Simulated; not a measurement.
**SiO2: density, localisation and related maps**

```cif
data_structure
_symmetry_space_group_name_H-M 'P 1'
_symmetry_Int_Tables_number 1
_cell_length_a 4.6589
_cell_length_b 4.6589
_cell_length_c 6.1465
_cell_angle_alpha 90.000
_cell_angle_beta 90.000
_cell_angle_gamma 120.000
_cell_volume 115.54
loop_
_atom_site_label
_atom_site_type_symbol
_atom_site_fract_x
_atom_site_fract_y
_atom_site_fract_z
_atom_site_occupancy
Si1 Si 0.48067 0.00000 0.33333 1
Si2 Si 0.00000 0.48067 0.66667 1
Si3 Si 0.51933 0.51933 0.00000 1
O1 O 0.41263 0.26664 0.21425 1
O2 O 0.73336 0.14600 0.54758 1
O3 O 0.85400 0.58737 0.88092 1
O4 O 0.26664 0.41263 0.78575 1
O5 O 0.14600 0.73336 0.45242 1
O6 O 0.58737 0.85400 0.11908 1
```

Space group P3₁21; a point of a scan over the structure, not its minimum; changed on purpose from its base cell (shift of Si1 along [1 0 0], its symmetry partners moved alike: +0.050 A in the relaxed cell; c/a of the conventional cell at fixed volume 1.3193); not relaxed (largest force 1.6 eV/Å); computed pressure about −3 GPa in this cell; PAW files of the earlier set (soft_1).

All numbers below come from DFT PBEsol, scalar-relativistic, plane waves, PAW.

The density is the valence pseudo-density of a PAW calculation; it isn't the true density close to the nuclei.

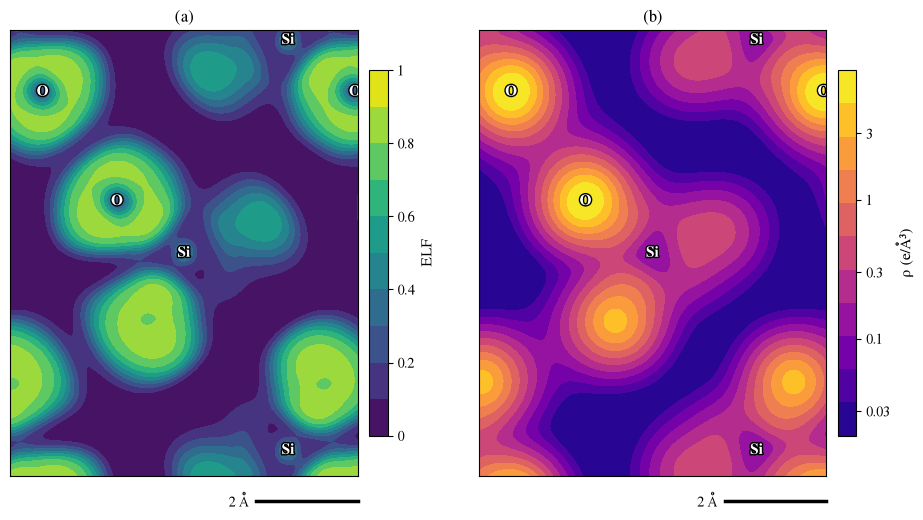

Figure 1. (a) electron localisation function; (b) valence pseudo-density on the (110) plane of the conventional cell.

Q: What does the map show?

A:
- Atoms in the plane: Si and O.
- Atoms just off the plane (O, 0.5 Å away) can leave unmarked features too.
- Si–O (1.67 Å): ρ at the midpoint is about 1.1 e/Å³; the ELF peaks at about 0.85 between the atoms, as expected for a shared but strongly polarised pair.
- Between the atoms the lowest density in this plane is 0.009 e/Å³.
- The ELF also peaks beside O, away from the bonds: lone-pair regions.

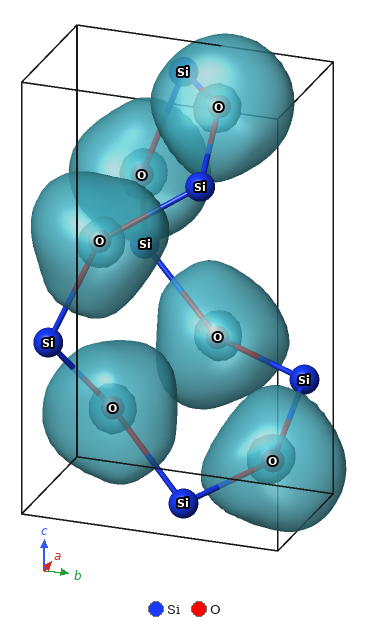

Figure 2. Isosurface of the ELF at 0.65 (cyan), seen at an oblique angle. Only the valence region is drawn (cores and ρ < 0.01 e/Å³ removed). Sticks mark near contacts.

Q: Where are the electrons localised?

A: The surface consists of six regions on O in which the atom's valence shell and bonds are merged, counted in one cell of 9 atoms. Any copies at cell faces, edges or corners count once.


Si–O (1.60 Å): the ELF peaks at about 0.85 between the atoms; a polar covalent bond.

Q: Does the calculation make it a metal, or give it a gap?

A: It is gapped, with a Kohn–Sham gap of 5.1 eV on the k-point mesh, an upper bound to the gap of this method.

Cost: the PBEsol single point behind this (9 atoms in its input) took 15 s (wall time) on 2 threads of Arm Neoverse N1, with a peak memory of 0.4 GiB. Command: `dft run input.yaml --threads 2 --pin off --max-ram 4096MiB --backend cpu --events-out ev --progress --plain --runs-dir out`. The host was shared, so the time is rough. The program was a development build.
